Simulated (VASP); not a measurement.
# The band structure of Ca₂Ge under strain

Ca₂Ge in the cubic space group Fm3̄m, with a = 7.187 Å. Calculated in VASP with the LDA functional (8 × 8 × 8 k-points). Changes of the cell edges count from the unstrained cell. Each panel has its zero at its own valence-band top.

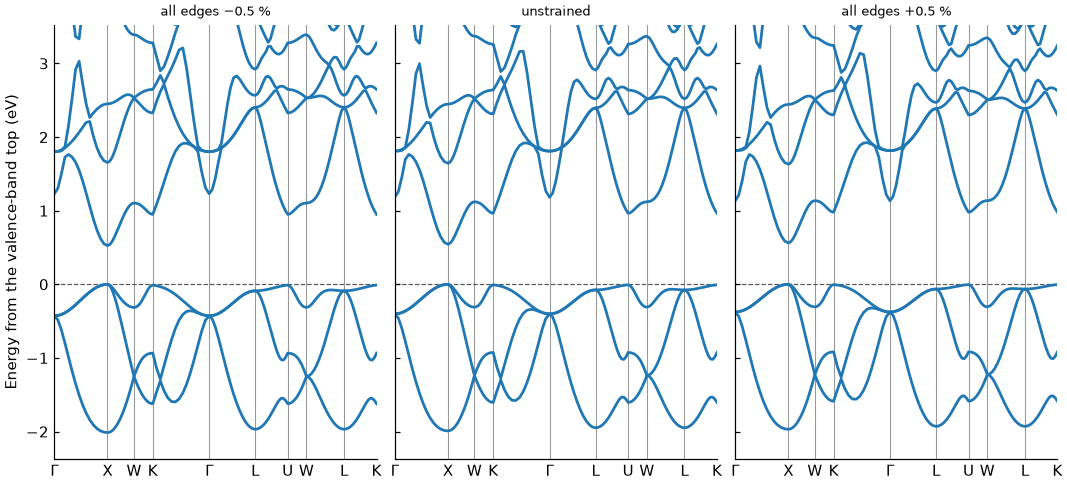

| cell | gap on the path (eV) | smallest vertical gap (eV) | valence top | conduction bottom |
| --- | --- | --- | --- | --- |
| all edges −0.5 % | 0.53 | 0.53 | X | X |
| unstrained | 0.54 | 0.54 | X | X |
| all edges +0.5 % | 0.56 | 0.56 | X | X |

The gap on this path is largest at all edges +0.5 %, 0.56 eV, and smallest at all edges −0.5 %, 0.53 eV. LDA as a rule gives too small a gap, so the measured one is probably larger. The run leaves out spin–orbit coupling, which splits some of these bands by up to a few tenths of an eV. Whether Ca₂Ge takes this structure at room conditions isn't tested here.

What the underlying runs cost (VASP, SCF and bands, LDA, Ca2Ge, 3 atoms, k-mesh 8×8×8, cutoff 410 eV): 3 runs, 1.9 to 2 min each, on 4 MPI ranks of AMD EPYC 7R43 (Zen 3), shared host.
